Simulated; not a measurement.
# Geometry relaxation of BHCl2O2

The run: geometry relaxation of BHCl2O2. Method and program: RKS PBE0-D4/def2-TZVP.

Figures and captions count atoms from 1; the log counts them from 0 in places.

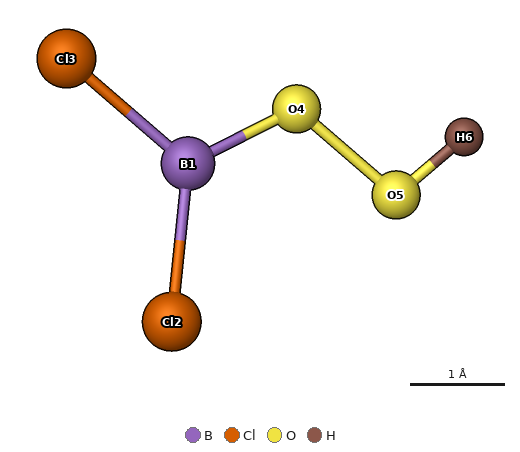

Figure 1. The input geometry (ball-and-stick view, seen at a tilt; atoms are numbered from 1 in the order of the input).

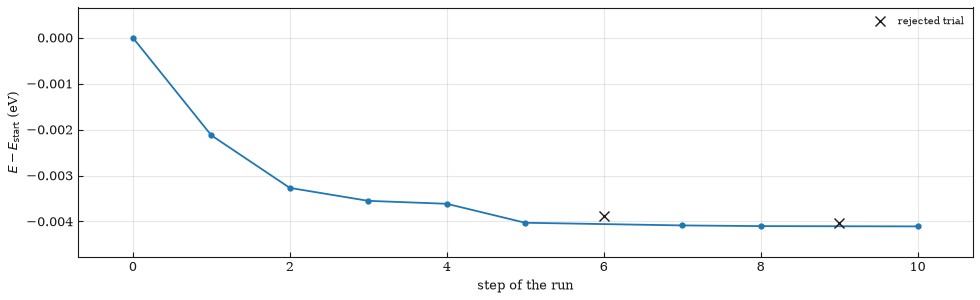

Figure 2. Progress of the relaxation, step by step (the first geometry is step 0 here and step 1 in the log).

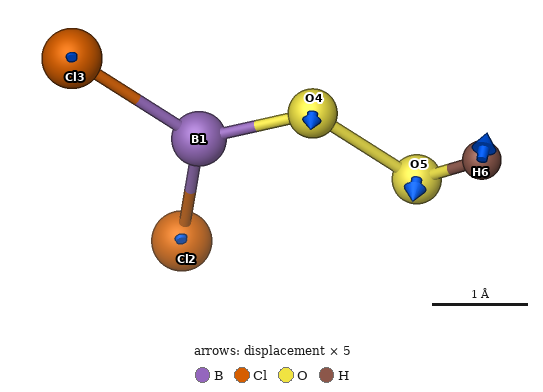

Figure 3. The starting structure with the displacements as blue arrows, magnified 5 times (ball-and-stick view, seen at a tilt). The two geometries are laid on each other by the best rigid fit. The energy falls by 0.004 eV in 10 geometry steps. The largest force component goes from 0.37 to 0.00096 eV/Å. The line search rejected the trial steps at points 6, 9 (counted from 0) and went back. The largest move after the best rigid fit is that of H6, 0.070 Å. By element the largest moves are H 0.070 Å, O 0.059 Å, Cl 0.021 Å, B 0.011 Å. Among the contacts that change: B1–O4 1.364 → 1.354 Å, B1–Cl3 1.739 → 1.746 Å, B1–Cl2 1.730 → 1.736 Å. (Atoms are counted from 1 in the order of the input.)

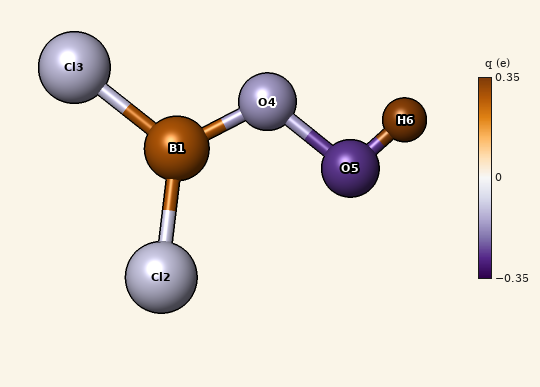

Figure 4. Mulliken charges, as the colour of each atom (ball-and-stick view, seen on its broad side; atoms are numbered from 1 in the order of the input; Mulliken charges depend strongly on the basis). By element: B +0.29, Cl −0.11 to −0.10, O −0.26 to −0.16 and H +0.34 e.

These pictures come from the run below.

## The input
```yaml
crystal:
  periodic: [false, false, false]
  atoms:
    - {symbol: B, position_ang: [-1.329990, -0.157621, 0.184485]}
    - {symbol: Cl, position_ang: [-0.967032, -1.849447, 0.161981]}
    - {symbol: Cl, position_ang: [-2.914161, 0.473890, -0.154677]}
    - {symbol: O, position_ang: [-0.410945, 0.809259, 0.469668]}
    - {symbol: O, position_ang: [0.886875, 0.292222, 0.747751]}
    - {symbol: H, position_ang: [1.313969, 1.100040, 1.065181]}
basis:
  gaussian: {orbitals: def2-TZVP}
hamiltonian: {xc: pbe0, dispersion: d4}
relax: {f_tol: 0.005, max_steps: 200}
```

Launch command:
```bash
dft run in.yaml --threads 8 --pin off --events-out ev --progress --plain --max-ram 19148MiB
```

## Log
```
Functional definition: PBE0
  name "PBE0"
  cite "Adamo & Barone, J. Chem. Phys. 110, 6158 (1999) doi:10.1063/1.478522"
  cite "Perdew, Burke & Ernzerhof, Phys. Rev. Lett. 77, 3865 (1996) doi:10.1103/PhysRevLett.77.3865"
  parent pbe
  parameter a = 0.25
  parameter kappa = 0.804
  parameter beta = 0.06672455060314922
  exchange = (1 - a)*pbe_x(kappa = kappa, mu = beta*pi^2/3) + a*exact_x
  correlation = pbe_c(beta = beta)
1051 factors; their error is unknown
mean field evaluation 1: about -29819.6856 eV, gradient 3.7e1 eV
mean field evaluation 2: about -29818.0701 eV, gradient 4.8e1 eV
mean field evaluation 4: about -29821.9870 eV, gradient 3.0e0 eV
mean field evaluation 8: about -29822.0022 eV, gradient 7.9e-2 eV
mean field evaluation 16: about -29822.0855 eV, gradient 4.0e-5 eV
mean field -29822.08551064 eV, -1095.9414283806 hartree, gradient 4.0e-5 eV, S^2 0.000000; 0 other end points of the search recorded, 0 dependent functions left out
the calculation of the forces begins
reference -29822.08553636 eV, -1095.9414293257 hartree; 28, 28 occupied and 145, 145 virtual orbitals, 1051 factors
relax step   1: F+E_penalty+E_count = -29822.21039473 eV  Δ(F+E_penalty+E_count) = +0.000e0 eV  max|allowed force component| = 3.718e-1 eV/Å  Δτ_max = 0.0000 Å  (27 SCF iters, accepted)
these checks for a lower state are left out or cut short: starts, cluster_reference, orbital_swaps, neighbouring_geometries, increment
1051 factors; their error is unknown
mean field -29822.08762207 eV, -1095.9415059742 hartree, gradient 1.6e-5 eV, S^2 0.000000; 0 other end points of the search recorded, 0 dependent functions left out
the calculation of the forces begins
reference -29822.08764779 eV, -1095.9415069192 hartree; 28, 28 occupied and 145, 145 virtual orbitals, 1051 factors
relax step   2: F+E_penalty+E_count = -29822.21252043 eV  Δ(F+E_penalty+E_count) = -2.126e-3 eV  max|allowed force component| = 2.191e-1 eV/Å  Δτ_max = 0.0109 Å  (32 SCF iters, accepted)
these checks for a lower state are left out or cut short: starts, cluster_reference, orbital_swaps, neighbouring_geometries, increment
1051 factors; their error is unknown
mean field -29822.08877442 eV, -1095.9415483221 hartree, gradient 1.6e-5 eV, S^2 0.000000; 0 other end points of the search recorded, 0 dependent functions left out
the calculation of the forces begins
reference -29822.08880013 eV, -1095.9415492670 hartree; 28, 28 occupied and 145, 145 virtual orbitals, 1051 factors
relax step   3: F+E_penalty+E_count = -29822.21366386 eV  Δ(F+E_penalty+E_count) = -1.143e-3 eV  max|allowed force component| = 6.568e-2 eV/Å  Δτ_max = 0.0126 Å  (32 SCF iters, accepted)
these checks for a lower state are left out or cut short: starts, cluster_reference, orbital_swaps, neighbouring_geometries, increment
1051 factors; their error is unknown
mean field evaluation 32: about -29822.0046 eV, gradient 5.1e-1 eV
mean field -29822.08907888 eV, -1095.9415595109 hartree, gradient 1.6e-5 eV, S^2 0.000000; 0 other end points of the search recorded, 0 dependent functions left out
the calculation of the forces begins
reference -29822.08910460 eV, -1095.9415604559 hartree; 28, 28 occupied and 145, 145 virtual orbitals, 1051 factors
relax step   4: F+E_penalty+E_count = -29822.21394636 eV  Δ(F+E_penalty+E_count) = -2.825e-4 eV  max|allowed force component| = 2.241e-2 eV/Å  Δτ_max = 0.0043 Å  (32 SCF iters, accepted)
these checks for a lower state are left out or cut short: starts, cluster_reference, orbital_swaps, neighbouring_geometries, increment
1051 factors; their error is unknown
mean field -29822.08916333 eV, -1095.9415626142 hartree, gradient 1.6e-5 eV, S^2 0.000000; 0 other end points of the search recorded, 0 dependent functions left out
the calculation of the forces begins
reference -29822.08918905 eV, -1095.9415635593 hartree; 28, 28 occupied and 145, 145 virtual orbitals, 1051 factors
relax step   5: F+E_penalty+E_count = -29822.21401019 eV  Δ(F+E_penalty+E_count) = -6.383e-5 eV  max|allowed force component| = 1.052e-2 eV/Å  Δτ_max = 0.0025 Å  (33 SCF iters, accepted)
these checks for a lower state are left out or cut short: starts, cluster_reference, orbital_swaps, neighbouring_geometries, increment
1051 factors; their error is unknown
mean field -29822.08958738 eV, -1095.9415781978 hartree, gradient 1.7e-5 eV, S^2 0.000000; 0 other end points of the search recorded, 0 dependent functions left out
the calculation of the forces begins
reference -29822.08961309 eV, -1095.9415791426 hartree; 28, 28 occupied and 145, 145 virtual orbitals, 1051 factors
relax step   6: F+E_penalty+E_count = -29822.21442304 eV  Δ(F+E_penalty+E_count) = -4.128e-4 eV  max|allowed force component| = 1.138e-2 eV/Å  Δτ_max = 0.0351 Å  (31 SCF iters, accepted)
these checks for a lower state are left out or cut short: starts, cluster_reference, orbital_swaps, neighbouring_geometries, increment
1051 factors; their error is unknown
mean field -29822.08945192 eV, -1095.9415732198 hartree, gradient 1.7e-5 eV, S^2 0.000000; 0 other end points of the search recorded, 0 dependent functions left out
the calculation of the forces begins
reference -29822.08947764 eV, -1095.9415741650 hartree; 28, 28 occupied and 145, 145 virtual orbitals, 1051 factors
relax step   7: F+E_penalty+E_count = -29822.21427137 eV  Δ(F+E_penalty+E_count) = +1.517e-4 eV  max|allowed force component| = 1.320e-1 eV/Å  Δτ_max = 0.0301 Å  (31 SCF iters, rejected (line search))
these checks for a lower state are left out or cut short: starts, cluster_reference, orbital_swaps, neighbouring_geometries, increment
1051 factors; their error is unknown
mean field evaluation 64: about -29822.0896 eV, gradient 4.5e-3 eV
mean field -29822.08964833 eV, -1095.9415804379 hartree, gradient 1.6e-5 eV, S^2 0.000000; 0 other end points of the search recorded, 0 dependent functions left out
the calculation of the forces begins
reference -29822.08967404 eV, -1095.9415813827 hartree; 28, 28 occupied and 145, 145 virtual orbitals, 1051 factors
relax step   8: F+E_penalty+E_count = -29822.21448086 eV  Δ(F+E_penalty+E_count) = -5.782e-5 eV  max|allowed force component| = 1.217e-2 eV/Å  Δτ_max = 0.0129 Å  (31 SCF iters, accepted)
these checks for a lower state are left out or cut short: starts, cluster_reference, orbital_swaps, neighbouring_geometries, increment
1051 factors; their error is unknown
mean field -29822.08966684 eV, -1095.9415811180 hartree, gradient 1.6e-5 eV, S^2 0.000000; 0 other end points of the search recorded, 0 dependent functions left out
the calculation of the forces begins
reference -29822.08969255 eV, -1095.9415820628 hartree; 28, 28 occupied and 145, 145 virtual orbitals, 1051 factors
relax step   9: F+E_penalty+E_count = -29822.21449590 eV  Δ(F+E_penalty+E_count) = -1.505e-5 eV  max|allowed force component| = 7.961e-3 eV/Å  Δτ_max = 0.0059 Å  (32 SCF iters, accepted)
these checks for a lower state are left out or cut short: starts, cluster_reference, orbital_swaps, neighbouring_geometries, increment
1051 factors; their error is unknown
mean field -29822.08961848 eV, -1095.9415793407 hartree, gradient 1.6e-5 eV, S^2 0.000000; 0 other end points of the search recorded, 0 dependent functions left out
the calculation of the forces begins
reference -29822.08964419 eV, -1095.9415802855 hartree; 28, 28 occupied and 145, 145 virtual orbitals, 1051 factors
relax step  10: F+E_penalty+E_count = -29822.21442963 eV  Δ(F+E_penalty+E_count) = +6.627e-5 eV  max|allowed force component| = 3.174e-2 eV/Å  Δτ_max = 0.0068 Å  (32 SCF iters, rejected (line search))
these checks for a lower state are left out or cut short: starts, cluster_reference, orbital_swaps, neighbouring_geometries, increment
1051 factors; their error is unknown
mean field -29822.08967428 eV, -1095.9415813914 hartree, gradient 1.6e-5 eV, S^2 0.000000; 0 other end points of the search recorded, 0 dependent functions left out
the calculation of the forces begins
reference -29822.08969999 eV, -1095.9415823361 hartree; 28, 28 occupied and 145, 145 virtual orbitals, 1051 factors
relax step  11: F+E_penalty+E_count = -29822.21450176 eV  Δ(F+E_penalty+E_count) = -5.851e-6 eV  max|allowed force component| = 9.563e-4 eV/Å  Δτ_max = 0.0023 Å  (34 SCF iters, accepted)
1051 factors; their error is unknown
mean field evaluation 96: about -29818.1715 eV, gradient 4.7e1 eV
mean field -29822.08967428 eV, -1095.9415813914 hartree, gradient 1.6e-5 eV, S^2 0.000000; 1 other end points of the search recorded, 0 dependent functions left out
the calculation of the forces begins
reference -29822.08969999 eV, -1095.9415823361 hartree; 28, 28 occupied and 145, 145 virtual orbitals, 1051 factors
Total energy: -29822.21452746 eV, -1095.9461696613 hartree
Atom 0 at    -1.324367    -0.151837     0.192057 Å, force     0.000011    -0.000956     0.000084 eV/Å
Atom 1 at    -0.969223    -1.850108     0.140919 Å, force    -0.000106     0.000547    -0.000152 eV/Å
Atom 2 at    -2.913865     0.471928    -0.171307 Å, force    -0.000195     0.000104     0.000009 eV/Å
Atom 3 at    -0.417358     0.801874     0.510617 Å, force     0.000198     0.000349    -0.000175 eV/Å
Atom 4 at     0.874636     0.283154     0.804415 Å, force     0.000142    -0.000036     0.000450 eV/Å
Atom 5 at     1.328894     1.113331     0.997687 Å, force    -0.000049    -0.000008    -0.000217 eV/Å
Dipole moment:     0.302386     0.248898     0.101674 e Å
```

## Trajectory as extended XYZ (Å, eV, eV/Å), 11 frames, from step=1 to step=11
```
6
Properties=species:S:1:pos:R:3:forces:R:3 step=1 energy=-29822.21039
B    -1.3300   -0.1576    0.1845    0.3718   0.3343   0.1192
Cl   -0.9670   -1.8494    0.1620   -0.0145  -0.1025  -0.0132
Cl   -2.9142    0.4739   -0.1547   -0.1491   0.0054  -0.0435
O    -0.4109    0.8093    0.4697   -0.1333  -0.2235  -0.0291
O     0.8869    0.2922    0.7478    0.0055   0.0225   0.0090
H     1.3140    1.1000    1.0652   -0.0805  -0.0363  -0.0424
6
Properties=species:S:1:pos:R:3:forces:R:3 step=2 energy=-29822.21252
B    -1.3286   -0.1548    0.1949    0.2191   0.1967  -0.0174
Cl   -0.9675   -1.8486    0.1580   -0.0136  -0.0727   0.0160
Cl   -2.9136    0.4725   -0.1619   -0.0984   0.0040  -0.0003
O    -0.4112    0.8080    0.4770   -0.0875  -0.1311   0.0072
O     0.8866    0.2902    0.7494    0.0033   0.0134   0.0121
H     1.3130    1.1010    1.0570   -0.0229  -0.0103  -0.0177
6
Properties=species:S:1:pos:R:3:forces:R:3 step=3 energy=-29822.21366
B    -1.3210   -0.1493    0.1864   -0.0657  -0.0273   0.0269
Cl   -0.9699   -1.8488    0.1603    0.0017  -0.0072  -0.0185
Cl   -2.9163    0.4702   -0.1602    0.0080  -0.0007  -0.0090
O    -0.4106    0.8065    0.4835    0.0093   0.0130  -0.0206
O     0.8869    0.2884    0.7507    0.0016   0.0015   0.0120
H     1.3097    1.1014    1.0537    0.0452   0.0207   0.0093
6
Properties=species:S:1:pos:R:3:forces:R:3 step=4 energy=-29822.21395
B    -1.3231   -0.1507    0.1899   -0.0042   0.0105  -0.0039
Cl   -0.9702   -1.8495    0.1582   -0.0023  -0.0104  -0.0033
Cl   -2.9160    0.4707   -0.1614   -0.0054  -0.0010   0.0006
O    -0.4106    0.8063    0.4824   -0.0082  -0.0116  -0.0036
O     0.8869    0.2889    0.7531   -0.0024   0.0011   0.0093
H     1.3117    1.1026    1.0523    0.0224   0.0113   0.0008
6
Properties=species:S:1:pos:R:3:forces:R:3 step=5 energy=-29822.21401
B    -1.3234   -0.1510    0.1903    0.0031   0.0078  -0.0092
Cl   -0.9711   -1.8501    0.1570   -0.0018  -0.0037   0.0000
Cl   -2.9163    0.4706   -0.1616   -0.0013  -0.0011   0.0026
O    -0.4104    0.8059    0.4823   -0.0057  -0.0090   0.0028
O     0.8869    0.2891    0.7556   -0.0048   0.0002   0.0074
H     1.3131    1.1038    1.0508    0.0105   0.0058  -0.0036
6
Properties=species:S:1:pos:R:3:forces:R:3 step=6 energy=-29822.21442
B    -1.3238   -0.1516    0.1909   -0.0022   0.0075   0.0002
Cl   -0.9701   -1.8504    0.1469    0.0002   0.0024  -0.0006
Cl   -2.9149    0.4714   -0.1672    0.0001  -0.0010  -0.0006
O    -0.4147    0.8037    0.4995   -0.0061  -0.0114  -0.0008
O     0.8787    0.2849    0.7864    0.0058  -0.0005   0.0040
H     1.3235    1.1104    1.0179    0.0021   0.0031  -0.0021
6
Properties=species:S:1:pos:R:3:forces:R:3 step=7 energy=-29822.21427 accepted=F
B    -1.3244   -0.1521    0.1923   -0.0025   0.0064  -0.0001
Cl   -0.9693   -1.8504    0.1381    0.0013   0.0054   0.0014
Cl   -2.9136    0.4720   -0.1725    0.0023  -0.0008  -0.0001
O    -0.4183    0.8016    0.5144   -0.0125  -0.0139  -0.0031
O     0.8721    0.2816    0.8125    0.0768   0.1321   0.0270
H     1.3321    1.1157    0.9895   -0.0654  -0.1291  -0.0250
6
Properties=species:S:1:pos:R:3:forces:R:3 step=8 energy=-29822.21448
B    -1.3246   -0.1514    0.1915    0.0065  -0.0064   0.0012
Cl   -0.9692   -1.8496    0.1434   -0.0025  -0.0073  -0.0016
Cl   -2.9147    0.4716   -0.1698   -0.0014   0.0026  -0.0004
O    -0.4161    0.8020    0.5062    0.0009   0.0122   0.0020
O     0.8765    0.2835    0.7975   -0.0029  -0.0015   0.0003
H     1.3269    1.1122    1.0056   -0.0007   0.0004  -0.0015
6
Properties=species:S:1:pos:R:3:forces:R:3 step=9 energy=-29822.21450
B    -1.3246   -0.1516    0.1921    0.0057  -0.0062  -0.0015
Cl   -0.9691   -1.8498    0.1416   -0.0020  -0.0029  -0.0001
Cl   -2.9142    0.4718   -0.1709   -0.0012   0.0019   0.0004
O    -0.4169    0.8017    0.5092   -0.0016   0.0080   0.0016
O     0.8752    0.2831    0.8026    0.0005   0.0039   0.0009
H     1.3283    1.1131    0.9999   -0.0014  -0.0045  -0.0013
6
Properties=species:S:1:pos:R:3:forces:R:3 step=10 energy=-29822.21443 accepted=F
B    -1.3237   -0.1518    0.1892   -0.0043  -0.0077   0.0317
Cl   -0.9700   -1.8508    0.1402    0.0032   0.0101  -0.0086
Cl   -2.9142    0.4719   -0.1704    0.0055   0.0008  -0.0094
O    -0.4175    0.8014    0.5121    0.0009  -0.0003  -0.0102
O     0.8739    0.2831    0.8093    0.0049   0.0138   0.0002
H     1.3302    1.1145    0.9941   -0.0102  -0.0167  -0.0038
6
Properties=species:S:1:pos:R:3:forces:R:3 step=11 energy=-29822.21450
B    -1.3244   -0.1518    0.1921    0.0000  -0.0010   0.0001
Cl   -0.9692   -1.8501    0.1409   -0.0001   0.0005  -0.0002
Cl   -2.9139    0.4719   -0.1713   -0.0002   0.0001   0.0000
O    -0.4174    0.8019    0.5106    0.0002   0.0003  -0.0002
O     0.8746    0.2832    0.8044    0.0001   0.0000   0.0004
H     1.3289    1.1133    0.9977    0.0000   0.0000  -0.0002
```

## Summary

```json
{"quantity": "outcome", "value": "converged"}
{"quantity": "total energy", "value": "−29822.2145 eV"}
{"quantity": "mean-field energy", "value": "−29822.0897 eV"}
{"quantity": "dispersion energy", "value": "−0.1248 eV"}
{"quantity": "SCF solution under orbital rotations", "value": "stable"}
{"quantity": "largest force (length of the vector) at the end", "value": "0.001 eV/Å"}
{"quantity": "dipole moment", "value": "1.94 D"}
{"quantity": "hardware", "value": "8 threads of Intel Xeon, 31 GiB of memory available, shared host"}
{"quantity": "wall time", "value": "8 s (CPU time 49 s)"}
{"quantity": "peak memory", "value": "0.52 GiB"}
```
